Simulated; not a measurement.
HfSiO4 (Hafnon), space group I4_1/amd: Im ε against photon energy.

Level of theory: DFT, r2SCAN, plane-wave PAW, default files, scalar-relativistic, independent-particle optical response without local fields. Settings: response mesh 5×5×5, line width 0.15 eV, cutoff 500 eV, fixed occupations. Excitons and phonon-assisted transitions are missing, and so are local fields; r2SCAN gaps are as a rule too small, which pulls the onset down and ε∞ up.

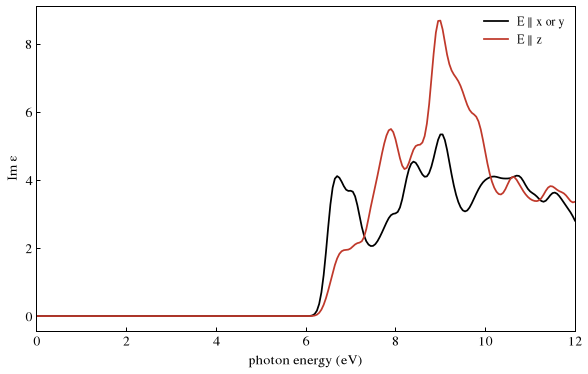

Im ε against photon energy.

Question: Describe the result.

The most distinct maxima of the Im ε (E ∥ x or y) lie at 6.70, 9.05 and 10.70 eV, the highest at 9.05 eV. It passes 3 % of its top at 6.3 eV. Light drives vertical transitions, so the absorption sets in only above the least direct gap, 6.39 eV, apart from the broadening.

The Im ε has structure finer than the step of the table below, so its rows give means over 0.5 eV, whole bins alone (the curve runs from 0 to 12 eV). Peaks (eV: height): E ∥ x or y 6.70: 4.11, 9.05: 5.34, 10.70: 4.12; E ∥ z 7.90: 5.50, 9.00: 8.68.

Table of Im ε by photon energy; means over each step:

```csv
photon energy (eV),E ∥ x or y,E ∥ z
5.5,0,0
6.0,0.0166,0.00412
6.5,2.40,0.827
7.0,3.55,2.02
7.5,2.25,3.53
8.0,3.14,4.99
8.5,4.30,5.05
9.0,4.86,7.86
9.5,3.35,6.55
10.0,3.92,4.82
10.5,4.07,3.83
11.0,3.72,3.52
11.5,3.49,3.70
```

Measured cost: 92 s on 4 threads of Arm Neoverse V2, shared host (SCF and optical response, r2SCAN, HfSiO4, 12 atoms, k-mesh 5×5×5, cutoff 500 eV, dense mesh 5×5×5).

[Logs are printed without paths, hosts, clocks, repeated set-up lines and the standing remarks that a program may print on its own settings, such as how far it seeks lower states.]

[Hosts, paths, dates, database ids (printed as entryN), source tags and the programs' standing remarks are cut or masked in the printed files.]
